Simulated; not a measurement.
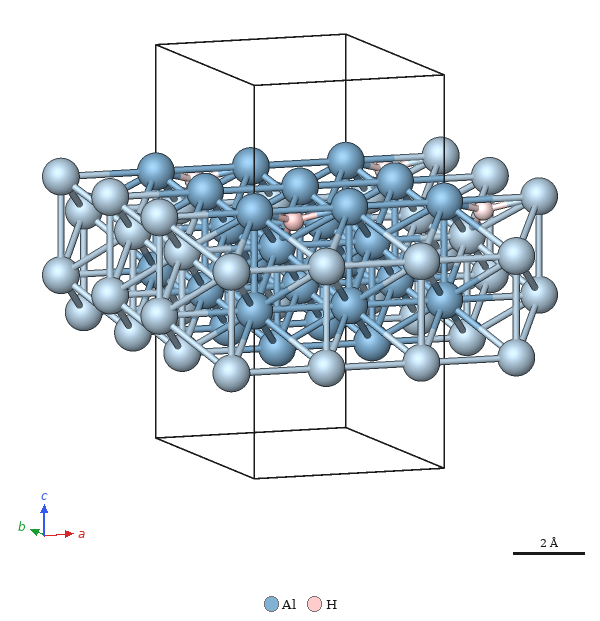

Figure 1. The structure as given in the input (ball-and-stick view of the cell of the calculation, with the vacuum cut short, seen slightly off an axis; neighbours outside the cell are drawn fainter). An atom can appear more than once, as a periodic image.

Al16H: geometry relaxation (part 1 of 3)

The run: geometry relaxation of Al16H (slab, 17 atoms in the cell). Method and program: DFT PBE, scalar-relativistic, plane waves, PAW, PAW set soft_1, no spin polarisation.

The structure derives from an entry of the Crystallography Open Database. The input holds or restrains some coordinates. Forces given for the steps count only the free coordinates.

What the program printed:
```
Engine: dft, x86_64-unknown-linux-gnu
Pseudopotentials: kind: paw
Pseudopotential: Al, paw, valence charge 3, recommended cutoff 420 eV (normal), [file]
Pseudopotential: H, paw, valence charge 1, recommended cutoff 420 eV (normal), [file]
Functional definition: PBE
  parameter kappa = 0.804
  parameter beta = 0.06672455060314922
  exchange = pbe_x(kappa = kappa, mu = beta*pi^2/3)
  correlation = pbe_c(beta = beta)
Crystal: 17 atoms, lattice volume = 911.468 Å³
Basis set: ecut = 420 eV, 17897 PW (Γ), exchange–correlation on 80×120×270 points (8 copies of the dense FFT grid, shifted against one another)
Bands: 42, of which v1, the nominal top of the filled ones, is band 25 counted from 1 (24 counted from 0)
Symmetry: 2 space group operations
Space group: Pm (ITA 6), of the structure as read, at distance tolerance 9.7e-5 Å
k-points: 9 of 20 (time reversal used)
Non-local potential: Al, projectors of the file, l = 0: 2, l = 1: 2, l = 2: 1
Non-local potential: H, projectors of the file, l = 0: 2, l = 1: 1
PAW form: soft (Blöchl's): semilocal exchange-correlation on the pseudo side does not see the compensation charge
PAW one-centre angular grid: Al, 110 points (default); XC on 64 Gauss nodes
PAW one-centre angular grid: H, 110 points (default); XC on 64 Gauss nodes
Initial density: superposition of atomic densities (neutral atoms: chi_scale 0, normalization atom)
Initial wavefunctions: pseudopotential atomic-orbital guess
Functional: x = pbe(κ = 0.804, μ = 0.2195149727645171), c = pbe(β = 0.06672455060314922)
SCF iter   1: F=—  HF=-8613.085181 eV  |F-HF|=—  |Δ(HF+E_count)|=         —  Δρ=2.05e-2  dr2=1.75e1  ethr=3.10e-3  p=0.000 e·Å  D=3.50e-7 V/Å  ΔV_dip=-0.00 eV  dr2_dipole=4.45e-2  V_vac-E_F(+/−)=6.26/6.26 eV  ⟨swp⟩=11.4  Hψ=2501  notcnv=0
efield: sawtooth ramp at fractional position 0.7901 (placed from the atoms, in the widest stretch of the axis that holds none; the zero of the levels goes with the place), width 0.0400; the density the first Hamiltonian is built on has a dipole p = 0.000 e·Å; the dipole correction subtracts the counter field D = 3.50e-7 V/Å, which shifts the + side's vacuum level by -0.00 eV against the − side's; the planar-averaged density in the ramp window peaks in size at 3.4e-7 e/Å³
preconditioner: auto → LDOS  [metal: Δε(μ)=0.092 eV  Ē_g=6.456 eV  σ=0.100 eV  W_gap=0.48  n_scr=76 (ndim 8)  ℏωp=8.6 eV  f_vac=0.517  D(μ)=6.56/eV (n_scr^D=18)  β→1.0]
SCF iter   2: F=—  HF=-8610.009227 eV  |F-HF|=—  |Δ(HF+E_count)|=    3.08e0  Δρ=1.02e-2  dr2=4.58e0  ethr=3.10e-3  p=-0.099 e·Å  D=-1.96e-2 V/Å  ΔV_dip=0.39 eV  dr2_dipole=1.23e-1  V_vac-E_F(+/−)=3.74/3.35 eV  ⟨swp⟩=4.0  Hψ=924  notcnv=0  defer=81
SCF iter   3: F=—  HF=-8609.482180 eV  |F-HF|=—  |Δ(HF+E_count)|=   5.27e-1  Δρ=2.49e-3  dr2=1.42e-1  ethr=3.10e-3  p=-0.022 e·Å  D=-4.42e-3 V/Å  ΔV_dip=0.09 eV  dr2_dipole=3.08e-4  V_vac-E_F(+/−)=4.41/4.32 eV  ⟨swp⟩=3.9  Hψ=825  notcnv=0  defer=84
SCF iter   4: F=—  HF=-8609.461817 eV  |F-HF|=—  |Δ(HF+E_count)|=   2.04e-2  Δρ=5.41e-4  dr2=4.38e-3  ethr=2.89e-4  p=-0.016 e·Å  D=-3.08e-3 V/Å  ΔV_dip=0.06 eV  dr2_dipole=1.98e-4  V_vac-E_F(+/−)=4.17/4.11 eV  ⟨swp⟩=2.1  Hψ=578  notcnv=0  defer=84
SCF iter   5: F=—  HF=-8609.461935 eV  |F-HF|=—  |Δ(HF+E_count)|=   1.19e-4  Δρ=1.81e-4  dr2=7.43e-4  ethr=8.93e-6  p=-0.008 e·Å  D=-1.67e-3 V/Å  ΔV_dip=0.03 eV  dr2_dipole=1.54e-8  V_vac-E_F(+/−)=4.13/4.10 eV  ⟨swp⟩=2.0  Hψ=583  notcnv=0  defer=84
SCF iter   6: F=—  HF=-8609.461940 eV  |F-HF|=—  |Δ(HF+E_count)|=   4.24e-6  Δρ=4.51e-5  dr2=4.22e-5  ethr=1.52e-6  p=-0.007 e·Å  D=-1.47e-3 V/Å  ΔV_dip=0.03 eV  dr2_dipole=3.24e-7  V_vac-E_F(+/−)=4.13/4.10 eV  ⟨swp⟩=2.6  Hψ=554  notcnv=0  defer=84
SCF iter   7: F=-8609.461951 eV  HF=-8609.461951 eV  |F-HF|=8.78e-7  |Δ(HF+E_count)|=   1.17e-5  Δρ=1.44e-5  dr2=5.16e-6  ethr=3.19e-8  p=-0.007 e·Å  D=-1.37e-3 V/Å  ΔV_dip=0.03 eV  dr2_dipole=8.16e-9  V_vac-E_F(+/−)=4.13/4.10 eV  ⟨swp⟩=34.8  Hψ=4861  notcnv=0
SCF 1 converged in 7 iterations: F = -8609.461951 eV  dr2 = 5.16e-6
  Residual-converged pass: ⟨swp⟩=1.0  Hψ=414  notcnv=0  max |occ|·‖R‖ = 7.0e-9 eV (tolerance 1.0e-8 eV)  dr2=5.16e-6  dr2_onsite=5.11e-8  max |Δocc| = 1.4e-10
  greatest PAW one-centre occupation: 0.485 electrons in one spin orbital (limit 2), on the Al atom at site 0 (counted from 0), in its partial waves of l = 0
relax step   1: F+E_penalty+E_count = -8609.46195054 eV  Δ(F+E_penalty+E_count) = +0.000e0 eV  max|allowed force component| = 3.425e-1 eV/Å  Δτ_max = 0.0000 Å  (7 SCF iters, dr2 threshold 1.56e-5 eV, accepted)
Initial density: handed on by an earlier stage of this run
Initial wavefunctions: those handed on with the density
iter 1 solved again at ethr=8.07e-6 eV; its pass at ethr=3.10e-3 eV (dr2=3.95e-3 eV) is discarded
SCF iter   1: F=—  HF=-8609.476282 eV  |F-HF|=—  |Δ(HF+E_count)|=         —  Δρ=8.92e-4  dr2=4.11e-3  ethr=8.07e-6  p=-0.007 e·Å  D=-1.37e-3 V/Å  ΔV_dip=0.03 eV  dr2_dipole=1.53e-5  V_vac-E_F(+/−)=4.13/4.10 eV  ⟨swp⟩=1.7  Hψ=1027  notcnv=0  defer=42
efield: sawtooth ramp at fractional position 0.7901 (handed on by an earlier solve), width 0.0400; the density the first Hamiltonian is built on has a dipole p = -0.007 e·Å; the dipole correction subtracts the counter field D = -1.37e-3 V/Å, which shifts the + side's vacuum level by +0.03 eV against the − side's; the planar-averaged density in the ramp window peaks in size at 6.0e-7 e/Å³
preconditioner: auto → LDOS  [metal: Δε(μ)=0.076 eV  Ē_g=6.122 eV  σ=0.100 eV  W_gap=0.36  n_scr=76 (ndim 8)  ℏωp=8.6 eV  f_vac=0.541  D(μ)=8.67/eV (n_scr^D=32)  β→1.0]
SCF iter   2: F=—  HF=-8609.475378 eV  |F-HF|=—  |Δ(HF+E_count)|=   9.05e-4  Δρ=1.23e-4  dr2=3.09e-4  ethr=8.07e-6  p=-0.005 e·Å  D=-9.85e-4 V/Å  ΔV_dip=0.02 eV  dr2_dipole=2.59e-5  V_vac-E_F(+/−)=4.12/4.10 eV  ⟨swp⟩=2.2  Hψ=506  notcnv=0  defer=42
SCF iter   3: F=—  HF=-8609.475369 eV  |F-HF|=—  |Δ(HF+E_count)|=   9.02e-6  Δρ=3.61e-5  dr2=3.28e-5  ethr=6.30e-7  p=-0.004 e·Å  D=-8.41e-4 V/Å  ΔV_dip=0.02 eV  dr2_dipole=1.74e-9  V_vac-E_F(+/−)=4.12/4.10 eV  ⟨swp⟩=2.1  Hψ=516  notcnv=0  defer=42
SCF iter   4: F=-8609.475372 eV  HF=-8609.475373 eV  |F-HF|=7.24e-7  |Δ(HF+E_count)|=   3.67e-6  Δρ=1.02e-5  dr2=2.80e-6  ethr=1.50e-8  p=-0.004 e·Å  D=-8.60e-4 V/Å  ΔV_dip=0.02 eV  dr2_dipole=1.75e-7  V_vac-E_F(+/−)=4.12/4.10 eV  ⟨swp⟩=25.4  Hψ=4076  notcnv=0
SCF 2 converged in 4 iterations: F = -8609.475372 eV  dr2 = 2.80e-6
  Residual-converged pass: ⟨swp⟩=1.0  Hψ=414  notcnv=0  max |occ|·‖R‖ = 6.9e-9 eV (tolerance 1.0e-8 eV)  dr2=2.80e-6  dr2_onsite=1.38e-8  max |Δocc| = 3.9e-11
relax step   2: F+E_penalty+E_count = -8609.47537183 eV  Δ(F+E_penalty+E_count) = -1.342e-2 eV  max|allowed force component| = 3.093e-1 eV/Å  Δτ_max = 0.0413 Å  (4 SCF iters, dr2 threshold 7.33e-6 eV, accepted)
SCF iter   1: F=—  HF=-8609.553078 eV  |F-HF|=—  |Δ(HF+E_count)|=         —  Δρ=4.07e-3  dr2=9.24e-2  ethr=1.87e-3  p=-0.004 e·Å  D=-8.61e-4 V/Å  ΔV_dip=0.02 eV  dr2_dipole=9.17e-4  V_vac-E_F(+/−)=4.10/4.09 eV  ⟨swp⟩=2.7  Hψ=851  notcnv=0  defer=76
efield: sawtooth ramp at fractional position 0.7901 (handed on by an earlier solve), width 0.0400; the density the first Hamiltonian is built on has a dipole p = -0.004 e·Å; the dipole correction subtracts the counter field D = -8.61e-4 V/Å, which shifts the + side's vacuum level by +0.02 eV against the − side's; the planar-averaged density in the ramp window peaks in size at 4.1e-7 e/Å³
preconditioner: auto → LDOS  [metal: Δε(μ)=0.042 eV  Ē_g=6.132 eV  σ=0.100 eV  W_gap=0.23  n_scr=76 (ndim 8)  ℏωp=8.6 eV  f_vac=0.541  D(μ)=8.41/eV (n_scr^D=32)  β→1.0]
SCF iter   2: F=—  HF=-8609.533980 eV  |F-HF|=—  |Δ(HF+E_count)|=   1.91e-2  Δρ=6.12e-4  dr2=5.75e-3  ethr=1.89e-4  p=0.007 e·Å  D=1.29e-3 V/Å  ΔV_dip=-0.03 eV  dr2_dipole=1.39e-4  V_vac-E_F(+/−)=4.06/4.09 eV  ⟨swp⟩=2.4  Hψ=673  notcnv=0  defer=78
SCF iter   3: F=—  HF=-8609.533586 eV  |F-HF|=—  |Δ(HF+E_count)|=   3.94e-4  Δρ=1.69e-4  dr2=8.53e-4  ethr=1.17e-5  p=0.008 e·Å  D=1.67e-3 V/Å  ΔV_dip=-0.03 eV  dr2_dipole=9.57e-7  V_vac-E_F(+/−)=4.05/4.09 eV  ⟨swp⟩=2.4  Hψ=528  notcnv=0  defer=78
SCF iter   4: F=—  HF=-8609.533536 eV  |F-HF|=—  |Δ(HF+E_count)|=   4.97e-5  Δρ=4.07e-5  dr2=3.29e-5  ethr=1.74e-6  p=0.008 e·Å  D=1.64e-3 V/Å  ΔV_dip=-0.03 eV  dr2_dipole=6.00e-7  V_vac-E_F(+/−)=4.05/4.09 eV  ⟨swp⟩=2.2  Hψ=552  notcnv=0  defer=78
SCF iter   5: F=-8609.533548 eV  HF=-8609.533548 eV  |F-HF|=2.27e-7  |Δ(HF+E_count)|=   1.21e-5  Δρ=1.28e-5  dr2=4.97e-6  ethr=1.22e-8  p=0.009 e·Å  D=1.69e-3 V/Å  ΔV_dip=-0.03 eV  dr2_dipole=1.45e-7  V_vac-E_F(+/−)=4.05/4.09 eV  ⟨swp⟩=29.6  Hψ=4308  notcnv=0
SCF 3 converged in 5 iterations: F = -8609.533548 eV  dr2 = 4.97e-6
  greatest PAW one-centre occupation: 0.486 electrons in one spin orbital (limit 2), on the Al atom at site 0 (counted from 0), in its partial waves of l = 0
relax step   3: F+E_penalty+E_count = -8609.53354811 eV  Δ(F+E_penalty+E_count) = -5.818e-2 eV  max|allowed force component| = 3.409e-1 eV/Å  Δτ_max = 0.1950 Å  (5 SCF iters, dr2 threshold 5.98e-6 eV, accepted)
SCF iter   1: F=—  HF=-8609.645970 eV  |F-HF|=—  |Δ(HF+E_count)|=         —  Δρ=3.99e-3  dr2=9.38e-2  ethr=1.89e-3  p=0.009 e·Å  D=1.69e-3 V/Å  ΔV_dip=-0.03 eV  dr2_dipole=1.10e-3  V_vac-E_F(+/−)=4.04/4.07 eV  ⟨swp⟩=2.4  Hψ=839  notcnv=0  defer=76
efield: sawtooth ramp at fractional position 0.7901 (handed on by an earlier solve), width 0.0400; the density the first Hamiltonian is built on has a dipole p = 0.009 e·Å; the dipole correction subtracts the counter field D = 1.69e-3 V/Å, which shifts the + side's vacuum level by -0.03 eV against the − side's; the planar-averaged density in the ramp window peaks in size at 4.7e-7 e/Å³
preconditioner: auto → LDOS  [metal: Δε(μ)=0.014 eV  Ē_g=6.125 eV  σ=0.100 eV  W_gap=0.08  n_scr=76 (ndim 8)  ℏωp=8.6 eV  f_vac=0.541  D(μ)=8.87/eV (n_scr^D=32)  β→1.0]
SCF iter   2: F=—  HF=-8609.626200 eV  |F-HF|=—  |Δ(HF+E_count)|=   1.98e-2  Δρ=6.32e-4  dr2=6.13e-3  ethr=1.91e-4  p=0.018 e·Å  D=3.66e-3 V/Å  ΔV_dip=-0.07 eV  dr2_dipole=1.96e-4  V_vac-E_F(+/−)=4.00/4.07 eV  ⟨swp⟩=2.3  Hψ=655  notcnv=0  defer=81
SCF iter   3: F=—  HF=-8609.626402 eV  |F-HF|=—  |Δ(HF+E_count)|=   2.02e-4  Δρ=1.71e-4  dr2=8.55e-4  ethr=1.25e-5  p=0.022 e·Å  D=4.38e-3 V/Å  ΔV_dip=-0.09 eV  dr2_dipole=8.34e-6  V_vac-E_F(+/−)=3.98/4.07 eV  ⟨swp⟩=2.2  Hψ=515  notcnv=0  defer=81
SCF iter   4: F=-8609.626364 eV  HF=-8609.626368 eV  |F-HF|=4.63e-6  |Δ(HF+E_count)|=   3.39e-5  Δρ=4.15e-5  dr2=3.84e-5  ethr=1.93e-7  p=0.022 e·Å  D=4.43e-3 V/Å  ΔV_dip=-0.09 eV  dr2_dipole=2.95e-6  V_vac-E_F(+/−)=3.98/4.07 eV  ⟨swp⟩=28.8  Hψ=4733  notcnv=0
SCF 4 converged in 4 iterations: F = -8609.626364 eV  dr2 = 3.84e-5
  greatest PAW one-centre occupation: 0.487 electrons in one spin orbital (limit 2), on the Al atom at site 0 (counted from 0), in its partial waves of l = 0
relax step   4: F+E_penalty+E_count = -8609.62636375 eV  Δ(F+E_penalty+E_count) = -9.282e-2 eV  max|allowed force component| = 6.399e-1 eV/Å  Δτ_max = 0.1950 Å  (4 SCF iters, dr2 threshold 9.47e-5 eV, accepted)
SCF iter   1: F=—  HF=-8609.801349 eV  |F-HF|=—  |Δ(HF+E_count)|=         —  Δρ=3.82e-3  dr2=8.66e-2  ethr=1.91e-3  p=0.022 e·Å  D=4.43e-3 V/Å  ΔV_dip=-0.09 eV  dr2_dipole=1.19e-4  V_vac-E_F(+/−)=3.97/4.06 eV  ⟨swp⟩=2.3  Hψ=856  notcnv=0  defer=76
efield: sawtooth ramp at fractional position 0.7901 (handed on by an earlier solve), width 0.0400; the density the first Hamiltonian is built on has a dipole p = 0.022 e·Å; the dipole correction subtracts the counter field D = 4.43e-3 V/Å, which shifts the + side's vacuum level by -0.09 eV against the − side's; the planar-averaged density in the ramp window peaks in size at 4.0e-7 e/Å³
preconditioner: auto → LDOS  [metal: Δε(μ)=0.049 eV  Ē_g=6.110 eV  σ=0.100 eV  W_gap=0.26  n_scr=76 (ndim 8)  ℏωp=8.6 eV  f_vac=0.541  D(μ)=8.86/eV (n_scr^D=32)  β→1.0]
SCF iter   2: F=—  HF=-8609.782680 eV  |F-HF|=—  |Δ(HF+E_count)|=   1.87e-2  Δρ=6.44e-4  dr2=7.99e-3  ethr=1.77e-4  p=0.026 e·Å  D=5.19e-3 V/Å  ΔV_dip=-0.10 eV  dr2_dipole=1.92e-6  V_vac-E_F(+/−)=3.95/4.06 eV  ⟨swp⟩=2.1  Hψ=651  notcnv=0  defer=81
SCF iter   3: F=—  HF=-8609.782510 eV  |F-HF|=—  |Δ(HF+E_count)|=   1.69e-4  Δρ=1.72e-4  dr2=7.55e-4  ethr=1.63e-5  p=0.031 e·Å  D=6.12e-3 V/Å  ΔV_dip=-0.12 eV  dr2_dipole=2.59e-6  V_vac-E_F(+/−)=3.93/4.05 eV  ⟨swp⟩=2.1  Hψ=516  notcnv=0  defer=81
SCF iter   4: F=-8609.782488 eV  HF=-8609.782477 eV  |F-HF|=1.10e-5  |Δ(HF+E_count)|=   3.36e-5  Δρ=3.60e-5  dr2=2.21e-5  ethr=2.04e-7  p=0.031 e·Å  D=6.15e-3 V/Å  ΔV_dip=-0.12 eV  dr2_dipole=8.54e-7  V_vac-E_F(+/−)=3.93/4.05 eV  ⟨swp⟩=28.4  Hψ=4727  notcnv=0
SCF 5 converged in 4 iterations: F = -8609.782488 eV  dr2 = 2.21e-5
relax step   5: F+E_penalty+E_count = -8609.78248754 eV  Δ(F+E_penalty+E_count) = -1.561e-1 eV  max|allowed force component| = 9.347e-1 eV/Å  Δτ_max = 0.1950 Å  (4 SCF iters, dr2 threshold 1.00e-4 eV, accepted)
```

Cost: the PBE relaxation behind this (17 atoms in its input) needed 3.7 min of wall time on 2 threads of AMD EPYC 7R43 (Zen 3), with a peak memory of 1.1 GiB. Command: `dft run input.yaml --threads 2 --pin off --max-ram 6144MiB --backend cpu --events-out ev --progress --plain --runs-dir out`. The host was shared with other jobs. The program was a development build.
